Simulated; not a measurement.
# Zr on the Si site in Si₃N₄: how the atoms around it move

Zr on the Si site in Si₃N₄, a crystal with space group P6₃/m: neutral, in a supercell of 126 atoms. The atoms were relaxed with PBEsol.

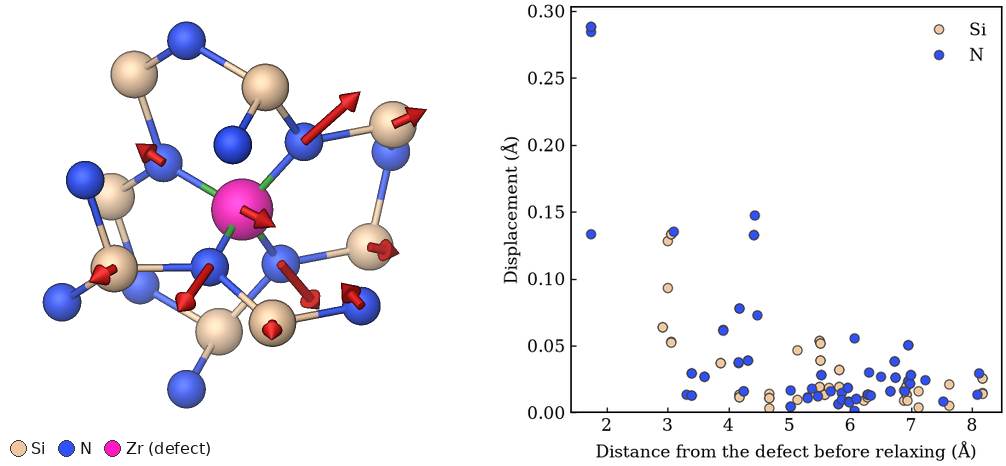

Left: the surroundings of the defect before relaxing, with arrows 5 times as long as the displacements. Right: how far each other atom moves.

The nearest neighbours of the Zr atom are four N. Their distance from it grows from 1.74 to 1.99 Å on average. Zr itself leaves the site's centre by 0.14 Å. The largest displacement of another atom is 0.29 Å; beyond 4.4 Å, half the shortest distance between a defect and its periodic image, no atom moves by more than 0.15 Å.

Cost of the run (relaxation of atoms, PBEsol, ZrSi53N72, 126 atoms, k-mesh 1×1×1, cutoff 420 eV): 3.2 min of wall time on 4 threads of Intel Xeon Platinum 8259CL at 2.50GHz (Skylake/Cascade Lake), shared host.
